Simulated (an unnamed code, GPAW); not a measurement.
# Accuracy in the optics of AlBiS3 (model structure)

Aim: to see which settings the spectrum of AlBiS3 (model structure) depends on. The structure is a model built here, which may or may not match a known phase. It was built so: All Fe replaced by Al and O replaced by S in the R-3m structure of FeBiO3. The cell is first relaxed with the unnamed code.

Calculated with GPAW 26.7.0; DFT, RPBE, plane-wave PAW (GPAW data sets), scalar-relativistic, RPA, optical limit.

## Step 1: The structure

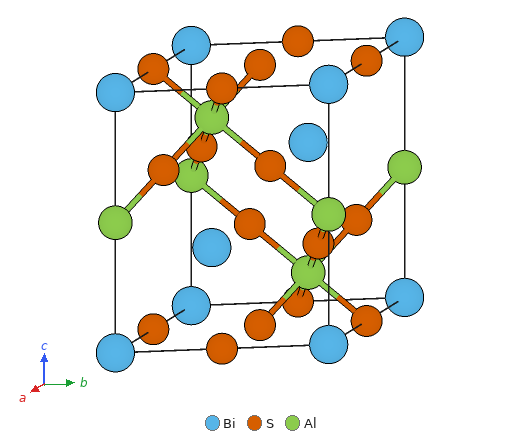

Start, viewed slightly off an axis; bismuth blue, sulfur orange, aluminium green. This picture shows the conventional cell, with its axes. Some periodic images of atoms are drawn too.

## Step 2: Relaxation

Spectra hang on bond lengths, so the cell is first brought to its minimum.

This step: DFT, RPBE, plane-wave PAW, default files, scalar-relativistic, relaxation (unnamed code).

The input, input.yaml:

```yaml
crystal:
  lattice:
    - [3.34049212, 1.92863403, 2.7561132]
    - [-3.34049212, 1.92863403, 2.7561132]
    - [0.0, -3.85726806, 2.7561132]
  atoms:
    - { symbol: Bi, position: [0.0, 0.0, 0.0] }
    - { symbol: S, position: [0.5, 0.5, 0.0] }
    - { symbol: S, position: [0.5, 0.0, 0.5] }
    - { symbol: S, position: [0.0, 0.5, 0.5] }
    - { symbol: Al, position: [0.5, 0.5, 0.5] }
kpoints:
  mp_grid: { grid: [5, 5, 5] }
scf:
  occupations: { method: fermi_dirac, width: 0.05 }
hamiltonian:
  xc: rpbe
output:
  forces: true
  stress: true
relax:
  f_tol: 0.02
  max_steps: 50
  cell: {}
```

Run with:

```console
$ dft run input.yaml --threads 1 --pin off --max-ram 4096MiB --backend cpu --events-out ev --progress --plain --runs-dir out
```

Numbers of over 12 decimals in the logs are rounded to 6 here.

What it wrote:

```text
Engine: dft, aarch64-unknown-linux-gnu
Pseudopotentials: kind: paw
Pseudopotential: Bi, paw, valence charge 15, recommended cutoff 420 eV (normal), Bi.paw
Pseudopotential: S, paw, valence charge 6, recommended cutoff 420 eV (normal), S.paw
Pseudopotential: Al, paw, valence charge 3, recommended cutoff 420 eV (normal), Al.paw
Functional definition: RPBE
  parameter kappa = 0.804
[...]
cell:  # Å, volume = 104.3364 Å³
    - [3.328953, 1.921972, 2.717878]
    - [-3.328953, 1.921972, 2.717878]
    - [0, -3.843944, 2.717878]
  atoms:
    - { symbol: Bi, position: [0, 0, 0] }
    - { symbol: S, position: [0.5, 0.5, -5.551115123125783e-17] }
    - { symbol: S, position: [0.500000, 0.0, 0.5] }
    - { symbol: S, position: [0.0, 0.500000, 0.5] }
    - { symbol: Al, position: [0.5, 0.5, 0.5] }
[key lines of the parts left out:]
SCF converged after 6 iterations
Free energy (F): -15670.329032 eV
Fermi energy:    8.181636 eV
P = ⅓ Tr σ = 0.0096 GPa (0.096 kbar)
```

The job ended after 8.2 s (1 thread of Arm Neoverse V2, shared host; peak memory 0.36 GiB).

Relaxation path:

```tsv
step	energy less that of the first step (eV)	largest force component (eV/Å)	pressure (GPa)	volume (Å³)
1	0.0000	0.0000	-1.44	106.54
2	-0.0115	0.0000	-0.26	104.73
3	-0.0119	0.0000	0.01	104.34
4*	-0.0116	0.0000	0.01	104.34
```

Relaxation steps marked * repeat the geometry before them on a plane-wave basis chosen anew for their cell, so energy and pressure can jump there.

The run keeps the 12 symmetry operations that it works with, so distortions that break them were not tested.

```tsv
cell as run	before	after	change
a (Å)	4.741	4.708	-0.7 %
b (Å)	4.741	4.708	-0.7 %
c (Å)	4.741	4.708	-0.7 %
α (°)	89.60	90.00	+0.4 %
β (°)	89.60	90.00	+0.4 %
γ (°)	89.60	90.00	+0.4 %
volume (Å³/atom)	21.31	20.87	-2.1 %
```

Final coordinates:

```xyz
5
Lattice="3.3290 1.9220 2.7179 -3.3290 1.9220 2.7179 0.0000 -3.8439 2.7179" Properties=species:S:1:pos:R:3 pbc="T T T"
Bi    0.0000    0.0000    0.0000
S     0.0000    1.9220    2.7179
S     1.6645   -0.9610    2.7179
S    -1.6645   -0.9610    2.7179
Al    0.0000    0.0000    4.0768
```

The relaxation ends with a pressure of 0.01 GPa.

## Step 3: Ground state

First the ground state: is it a metal or has it a gap?

This step: DFT, RPBE, plane-wave PAW (GPAW data sets), scalar-relativistic, ground state (GPAW 26.7.0).

The input, gs.py:

```python
from ase import Atoms
from ase.dft.bandgap import bandgap
from gpaw import GPAW, PW, FermiDirac

atoms = Atoms(['Bi', 'S', 'S', 'S', 'Al'],
              cell=[[3.32895297, 1.92197190, 2.71787799],
                    [-3.32895297, 1.92197190, 2.71787799],
                    [0.00000000, -3.84394379, 2.71787799]],
              scaled_positions=[[1.00000000, 1.00000000, 1.00000000],
                                [0.50000000, 0.50000000, 1.00000000],
                                [0.50000000, 0.00000000, 0.50000000],
                                [0.00000000, 0.50000000, 0.50000000],
                                [0.50000000, 0.50000000, 0.50000000]],
              pbc=[True, True, True])
atoms.calc = GPAW(mode=PW(500), xc='RPBE', kpts={'size': (5, 5, 5), 'gamma': True},
                  occupations=FermiDirac(0.05), maxiter=150, txt='gs.txt')
print('energy (eV)', atoms.get_potential_energy())
print('Fermi level (eV)', atoms.calc.get_fermi_level())
print('valence electrons', atoms.calc.get_number_of_electrons())
print('gap (eV)', bandgap(atoms.calc, output=None)[0])
print('direct gap (eV)', bandgap(atoms.calc, direct=True, output=None)[0])
atoms.calc.write('gs.gpw')
```

Run with:

```console
$ OMP_NUM_THREADS=1 python gs.py
```

What it wrote:

```text
__  _  _
 | _ |_)|_||  |
 |__||  | ||/\| - 26.7.0

Versions:
  Python: 3.12.14
  ASE:    3.29.0
  Numpy:  2.5.5
  Scipy:  1.18.1
  Libxc:  7.0.0

Input parameters:
  mode=PW(ecut=500.0),
  kpts=MonkhorstPack(size=(5, 5, 5), gamma=True),
  maxiter=150,
  occupations=Occupations(name='fermi-dirac', width=0.05, fixmagmom=False),
  xc=XC(name='RPBE')

Diagonalizing LCAO Hamiltonian
Converting LCAO to pw mode

[...]
| band index |      eig [eV] | occ [0-2] |
|          0 |       -17.699 |     2.000 |
|        ... |               |           |
|         10 |         0.885 |     2.000 |
|         11 |         0.885 |     2.000 |
[...]
|         23 |        11.459 |     0.000 |
|         24 |        11.459 |     0.000 |

No gap
No difference between direct/indirect transitions

--- standard output ---
energy (eV) -20.269810
Fermi level (eV) 6.431686
valence electrons 36.0
gap (eV) 0.0
direct gap (eV) 0.0
[key lines of the parts left out:]
Converged in 10 steps
Free energy:     -20.287596
dipole moment: (-0.000000, 0.000000, -57.805279)  # |e|*Ang
```

This step gave:

- energy: -20.27 eV
- Fermi energy: 6.432 eV
- electrons: 36

There are states at the Fermi level within the smearing, so the occupations stay smeared and the carriers get a Drude term.

## Step 4: Bands for the response

The response needs many more empty bands than the density does.

This step: DFT, RPBE, plane-wave PAW (GPAW data sets), scalar-relativistic, bands at fixed density (GPAW 26.7.0).

The input, nscf.py:

```python
from ase.dft.bandgap import bandgap
from gpaw import GPAW, FermiDirac

calc = GPAW('gs.gpw').fixed_density(kpts={'size': (8, 8, 8), 'gamma': True}, nbands=59, convergence={'bands': 53},
                                    occupations=FermiDirac(0.05), txt='nscf.txt')
print('gap (eV)', bandgap(calc, output=None)[0])
print('direct gap (eV)', bandgap(calc, direct=True, output=None)[0])
print('top band over the Fermi level (eV)', min(calc.get_eigenvalues(kpt=k)[52] for k in range(len(calc.get_ibz_k_points()))) - calc.get_fermi_level())
calc.write('full.gpw', mode='all')
```

Run with:

```console
$ OMP_NUM_THREADS=1 python nscf.py
```

What it wrote:

```text
Diagonalizing LCAO Hamiltonian
Converting LCAO to pw mode
convergence criteria:
- Maximum integral of absolute [eigenst]ate change: 4e-08 eV^2 / valence electron
maximum number of iterations: 150

SCF iterations
|iter     |      energy | eigst |  dens |
|iter:   1||             | +3.39 |       |
|iter:   2||             | +2.14 |       |
|iter:   3||             | +1.13 |       |
[...]
|iter:  12||             | -6.61 |       |
|iter:  13||             | -7.13 |       |
|iter:  14||             | -7.58c|       |
SCF steps: 14
  __  _  _
 | _ |_)|_||  |
 |__||  | ||/\| - 26.7.0

Versions:
  Python: 3.12.14
  ASE:    3.29.0
  Numpy:  2.5.5
  Scipy:  1.18.1
  Libxc:  7.0.0

Input parameters:
  mode=PW(ecut=500.0),
  convergence={'bands': 53},
  gpts=array([25, 25, 25]),
  kpts=MonkhorstPack(size=(8, 8, 8), gamma=True),
  maxiter=150,
  nbands=59,
  occupations=Occupations(name='fermi-dirac', width=0.05, fixmagmom=False),
  parallel={},
  xc=XC(name='RPBE')

--- standard output ---
gap (eV) 0.0
direct gap (eV) 0.0
top band over the Fermi level (eV) 20.276570
```

## Step 5: Dielectric function, RPA

Transitions between filled and empty bands, summed over the zone, give the optical response, so mesh, band count and broadening shape it.

The induced potential is part of this response.

This step: DFT, RPBE, plane-wave PAW (GPAW data sets), scalar-relativistic, RPA, optical limit (GPAW 26.7.0).

The input, df.py:

```python
from gpaw.response.df import DielectricFunction

df = DielectricFunction('full.gpw', frequencies={'type': 'nonlinear', 'domega0': 0.03, 'omega2': 8},
                        ecut=80,
                        eta=0.1,
                        nbands=53,
                        rate=0.05,
                        txt='df.txt')
for direction in ['x', 'z']:
    df.get_dielectric_function(xc='RPA', direction=direction, filename=f'df_{direction}.csv')
```

Run with:

```console
$ OMP_NUM_THREADS=1 python df.py
```

What it wrote:

```text
Using integrator: PointIntegrator
NonLinearFrequencyDescriptor(from 0.000 to 46.548 eV, 456 points)
Nonperiodic BCs:  [False False False]
Using integrator: PointIntegrator
NonLinearFrequencyDescriptor(from 0.000 to 46.548 eV, 456 points)
Nonperiodic BCs:  [False False False]
Using integrator: PointIntegrator

Calculating chi0 body with:
    Ground state adapter containing:
    Number of spins: 1
    Number of kpoints: 512
    Number of irreducible kpoints: 150
    Number of completely occupied states: 15
    Number of partially occupied states: 19

[...]
Integral kind: spectral function wings

Calculating drude chi0 with:
    Number of frequency points:456
    Plasma frequency decay rate: 0.05 eV

    Ground state adapter containing:
    Number of spins: 1
    Number of kpoints: 512
    Number of irreducible kpoints: 150
    Number of completely occupied states: 15
    Number of partially occupied states: 19

Symmetries of q_c:
    Direct symmetries (Uq -> q): 4
    Indirect symmetries (TUq -> q): 0
In total 4 allowed symmetries.

150 groups of equivalent kpoints. 70.703125% reduction.

Integral kind: intraband
Plasma frequency:
[[3.7+0.j   0. +0.j   0. +0.j  ]
 [0. +0.j   3.7+0.j   0. +0.02j]
 [0. +0.j   0. +0.02j 3.7+0.j  ]]
```

The Im ε, E ∥ x or z has structure finer than the step of the table below, so its rows give means over 2 eV, whole bins alone (the curve runs from 0.305 to 20.2 eV). Peaks (eV: height): 1.2: 14.4, 1.5: 14.6, 1.8: 15.2, 2.8: 17.0, 6.9: 8.56.

Sum at mesh points, not converged in k. Table of Im ε, E ∥ x or z by photon energy; means over each step:

```tsv
photon energy (eV)	Im ε, E ∥ x or z
2	14.2
4	8.01
6	4.31
8	4.57
10	2.35
12	1.68
14	1.23
16	0.657
18	0.445
```

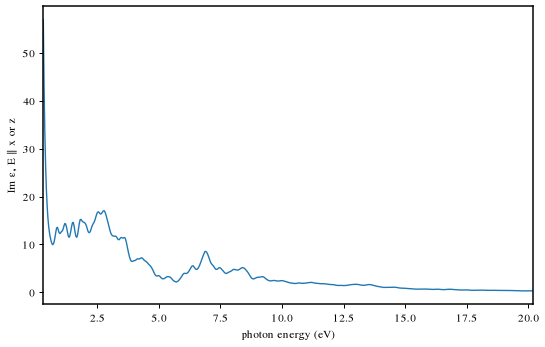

Im ε, E ∥ x or z against photon energy.

## Step 6: Broadening, 0.5 eV

Only the lines' width or shape changes, not the transitions.

The input, df.py:

```python
from gpaw.response.df import DielectricFunction

df = DielectricFunction('full.gpw', frequencies={'type': 'nonlinear', 'domega0': 0.03, 'omega2': 8},
                        ecut=80,
                        eta=0.5,
                        nbands=53,
                        rate=0.05,
                        txt='df.txt')
for direction in ['x']:
    df.get_dielectric_function(xc='RPA', direction=direction, filename=f'df_{direction}.csv')
```

Run with:

```console
$ OMP_NUM_THREADS=1 python df.py
```

What it wrote:

```text
Using integrator: PointIntegrator
NonLinearFrequencyDescriptor(from 0.000 to 46.548 eV, 456 points)
Nonperiodic BCs:  [False False False]
Using integrator: PointIntegrator
NonLinearFrequencyDescriptor(from 0.000 to 46.548 eV, 456 points)
Nonperiodic BCs:  [False False False]
Using integrator: PointIntegrator

Calculating chi0 body with:
    Ground state adapter containing:
    Number of spins: 1
    Number of kpoints: 512
    Number of irreducible kpoints: 150
    Number of completely occupied states: 15
    Number of partially occupied states: 19

[...]
Integral kind: spectral function wings

Calculating drude chi0 with:
    Number of frequency points:456
    Plasma frequency decay rate: 0.05 eV

    Ground state adapter containing:
    Number of spins: 1
    Number of kpoints: 512
    Number of irreducible kpoints: 150
    Number of completely occupied states: 15
    Number of partially occupied states: 19

Symmetries of q_c:
    Direct symmetries (Uq -> q): 4
    Indirect symmetries (TUq -> q): 0
In total 4 allowed symmetries.

150 groups of equivalent kpoints. 70.703125% reduction.

Integral kind: intraband
Plasma frequency:
[[3.7+0.j   0. +0.j   0. +0.j  ]
 [0. +0.j   3.7+0.j   0. +0.02j]
 [0. +0.j   0. +0.02j 3.7+0.j  ]]
```

The Im ε has structure finer than the step of the table below, so its rows give means over 1 eV, whole bins alone (the curve runs from 0.305 to 20.2 eV). Peaks (eV: height): base run 1.2: 14.4, 1.5: 14.6, 1.8: 15.2, 2.8: 17.0, 6.9: 8.56; broadening, 0.5 eV 2.6: 12.2, 6.9: 5.42.

The runs together. Im ε against photon energy; means over each step:

```tsv
photon energy (eV)	base run	broadening, 0.5 eV
1	12.5	10.5
2	13.9	11.5
3	13.9	11.2
4	7.85	7.44
5	3.88	4.57
6	3.68	4.18
7	6.19	5.16
8	4.60	4.30
9	3.22	3.26
10	2.26	2.40
11	1.93	1.98
12	1.61	1.69
13	1.55	1.51
14	1.21	1.22
15	0.838	0.907
16	0.646	0.711
17	0.551	0.593
18	0.439	0.488
19	0.384	0.417
```

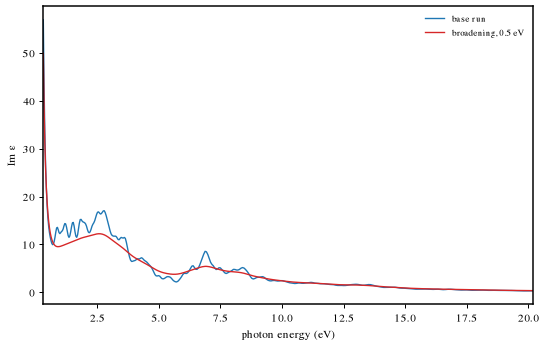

Im ε against photon energy.

## Step 7: A changed input

In this try the input is made faulty on purpose, to show what that does.

df.py: that of step 6 with these lines changed.

```diff
@@ -4,4 +4,4 @@
                         ecut=80,
-                        eta=0.5,
-                        nbands=53,
+                        eta=0.1,
+                        nbands=19,
                         rate=0.05,
```

Run with:

```console
$ OMP_NUM_THREADS=1 python df.py
```

What it wrote:

```text
Using integrator: PointIntegrator
NonLinearFrequencyDescriptor(from 0.000 to 27.118 eV, 377 points)
Nonperiodic BCs:  [False False False]
Using integrator: PointIntegrator
NonLinearFrequencyDescriptor(from 0.000 to 27.118 eV, 377 points)
Nonperiodic BCs:  [False False False]
Using integrator: PointIntegrator

Calculating chi0 body with:
    Ground state adapter containing:
    Number of spins: 1
    Number of kpoints: 512
    Number of irreducible kpoints: 150
    Number of completely occupied states: 15
    Number of partially occupied states: 19

    Linear response parametrization:
    q_c: [0.0, 0.0, 0.0]
    Number of frequency points: 377
    Planewave cutoff: 80.0
    Number of bands: 19
    Number of planewaves: 171
    Broadening (eta): 0.1

Integrating chi0 body.

Symmetries of q_c:
    Direct symmetries (Uq -> q): 4
    Indirect symmetries (TUq -> q): 0
In total 4 allowed symmetries.

150 groups of equivalent kpoints. 70.703125% reduction.

Integral kind: spectral function

Calculating chi0 optical extensions with:
    Ground state adapter containing:
    Number of spins: 1
    Number of kpoints: 512
    Number of irreducible kpoints: 150
    Number of completely occupied states: 15
    Number of partially occupied states: 19

    Linear response parametrization:
    Number of frequency points: 377
    Planewave cutoff: 80.0
    Number of bands: 19
    Number of planewaves: 171
    Broadening (eta): 0.1
Integrating chi0 head and wings.

Symmetries of q_c:
    Direct symmetries (Uq -> q): 4
    Indirect symmetries (TUq -> q): 0
In total 4 allowed symmetries.

150 groups of equivalent kpoints. 70.703125% reduction.

Integral kind: spectral function wings

Calculating drude chi0 with:
    Number of frequency points:377
    Plasma frequency decay rate: 0.05 eV

    Ground state adapter containing:
    Number of spins: 1
    Number of kpoints: 512
    Number of irreducible kpoints: 150
    Number of completely occupied states: 15
    Number of partially occupied states: 19

Symmetries of q_c:
    Direct symmetries (Uq -> q): 4
    Indirect symmetries (TUq -> q): 0
In total 4 allowed symmetries.

150 groups of equivalent kpoints. 70.703125% reduction.

Integral kind: intraband
Plasma frequency:
[[3.7+0.j   0. +0.j   0. +0.j  ]
 [0. +0.j   3.7+0.j   0. +0.02j]
 [0. +0.j   0. +0.02j 3.7+0.j  ]]
```

The run finished. A setting was moved off its sound value on purpose, so it serves as a test and not as the result.

The fault put into the input: too few bands in the response.

The cure is to go back to the base run's input.

The Im ε has structure finer than the step of the table below, so its rows give means over 2 eV, whole bins alone (the curve runs from 0.305 to 20.2 eV). Peaks (eV: height): sound run 1.2: 14.4, 1.5: 14.6, 1.8: 15.2, 2.8: 17.0, 6.9: 8.56; this run 1.2: 13.5, 1.5: 13.2, 1.8: 13.7.

The runs together. Table of Im ε by photon energy; means over each step:

```tsv
photon energy (eV)	sound run	this run
2	14.2	11.3
4	8.01	2.31
6	4.31	0.433
8	4.57	0.0574
10	2.35	0.0467
12	1.68	0.210
14	1.23	0.0556
16	0.657	0.00847
18	0.445	0.00268
```

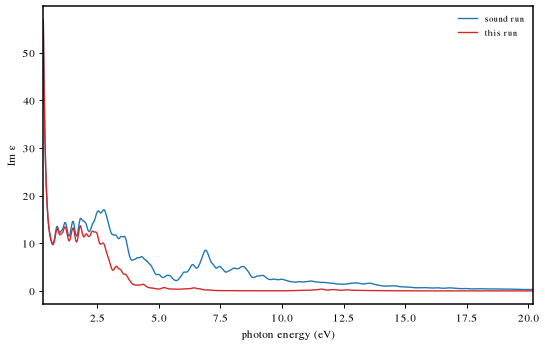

Im ε against photon energy.

## Step 8: Local-field cutoff, 130 eV

The size of the dielectric matrix is changed.

The input, df.py:

```python
from gpaw.response.df import DielectricFunction

df = DielectricFunction('full.gpw', frequencies={'type': 'nonlinear', 'domega0': 0.03, 'omega2': 8},
                        ecut=130,
                        eta=0.1,
                        nbands=53,
                        rate=0.05,
                        txt='df.txt')
for direction in ['z']:
    df.get_dielectric_function(xc='RPA', direction=direction, filename=f'df_{direction}.csv')
```

Run with:

```console
$ OMP_NUM_THREADS=1 python df.py
```

What it wrote:

```text
Using integrator: PointIntegrator
NonLinearFrequencyDescriptor(from 0.000 to 46.548 eV, 456 points)
Nonperiodic BCs:  [False False False]
Using integrator: PointIntegrator
NonLinearFrequencyDescriptor(from 0.000 to 46.548 eV, 456 points)
Nonperiodic BCs:  [False False False]
Using integrator: PointIntegrator

Calculating chi0 body with:
    Ground state adapter containing:
    Number of spins: 1
    Number of kpoints: 512
    Number of irreducible kpoints: 150
    Number of completely occupied states: 15
    Number of partially occupied states: 19

[...]
Integral kind: spectral function wings

Calculating drude chi0 with:
    Number of frequency points:456
    Plasma frequency decay rate: 0.05 eV

    Ground state adapter containing:
    Number of spins: 1
    Number of kpoints: 512
    Number of irreducible kpoints: 150
    Number of completely occupied states: 15
    Number of partially occupied states: 19

Symmetries of q_c:
    Direct symmetries (Uq -> q): 4
    Indirect symmetries (TUq -> q): 0
In total 4 allowed symmetries.

150 groups of equivalent kpoints. 70.703125% reduction.

Integral kind: intraband
Plasma frequency:
[[3.7+0.j   0. +0.j   0. +0.j  ]
 [0. +0.j   3.7+0.j   0. +0.02j]
 [0. +0.j   0. +0.02j 3.7+0.j  ]]
```

The Im ε has structure finer than the step of the table below, so its rows give means over 2 eV, whole bins alone (the curve runs from 0.305 to 20.2 eV). Peaks (eV: height): base run 1.2: 14.4, 1.5: 14.6, 1.8: 15.2, 2.8: 17.0, 6.9: 8.56; local-field cutoff, 130 eV 1.2: 14.3, 1.5: 14.6, 1.8: 15.2, 2.8: 17.0, 6.9: 8.55.

The runs together. The Im ε by photon energy; means over each step:

```tsv
photon energy (eV)	base run	local-field cutoff, 130 eV
2	14.2	14.2
4	8.01	8.00
6	4.31	4.30
8	4.57	4.57
10	2.35	2.35
12	1.68	1.68
14	1.23	1.23
16	0.657	0.657
18	0.445	0.446
```

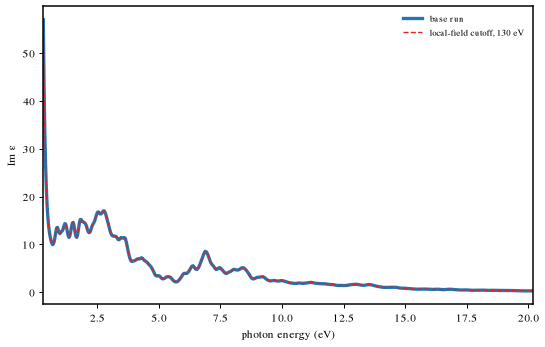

Im ε, plotted against photon energy.

## Step 9: Results

The carriers' damping of 0.05 eV is typed, not computed; it shapes the response at the lowest energies. Spin-orbit coupling is left out although heavy atoms are present. The curves end at 20 eV, about where the summed bands run out. GPAW's carrier term has the form −ωp²/(ω + i·rate)², which damps like twice the rate and fails at low energy, so the curves leave the lowest energies out. In the base run the sum runs over mesh points 0.17 Å⁻¹ apart with no interpolation, so peaks are partly noise of the mesh, and the Drude plasma energy, a sum over the Fermi surface, isn't converged.

[Machine, clock and banner lines and Python warnings are left out of the logs.]

[Logs are printed without paths, hosts, clocks, repeated set-up lines and the standing remarks that a program may print on its own settings, such as how far it seeks lower states.]

[Hosts, paths, dates, database ids (printed as entryN), source tags and the programs' standing remarks are cut or masked in the printed files.]
